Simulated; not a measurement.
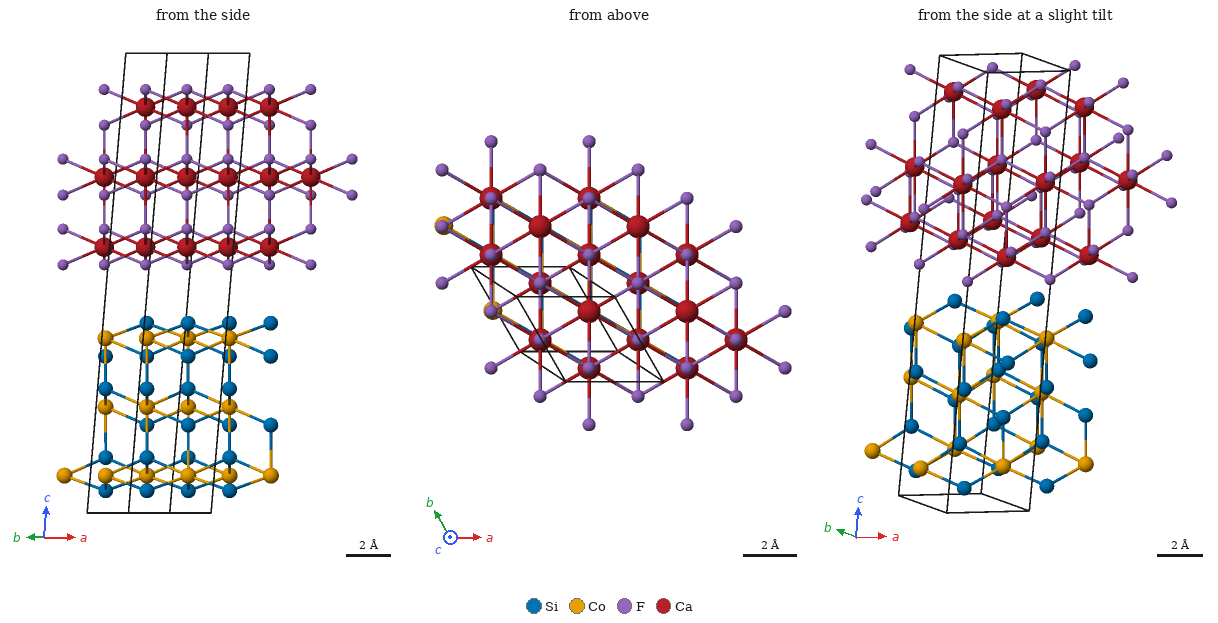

A ball-and-stick picture of a periodic stack of two materials, seen from the side, from above and from the side at a slight tilt; the box is the simulation cell in a reduced setting, and 2×2 cells are drawn in the plane (a layer on the cell's face shows at both ends).

Describe the two parts of the stack.

CoSi2 (1 1 1) (Fm-3m, 9 atoms) and CaF2 (1 1 1) (Fm-3m, 9 atoms).

Give the in-plane cell and the period of the stack.

The in-plane vectors are 3.76 and 3.76 Å long, those of CoSi2, to which CaF2 is strained; the stack repeats after 20.9 Å.

The atoms and the stacking vector were relaxed with DFT PBEsol, scalar-relativistic, plane waves, PAW, the in-plane cell held. The two parents, named as they started, are listed structures, not always the stable forms, and thin layers can change their stacking on relaxation.

Run time: the PBEsol cell relaxation behind this (18 atoms in its input) took 8.8 min on 2 threads of AMD EPYC 9R45 (Zen 5), with a peak memory of 1.3 GiB. The host was shared with other jobs. The program was a development build.
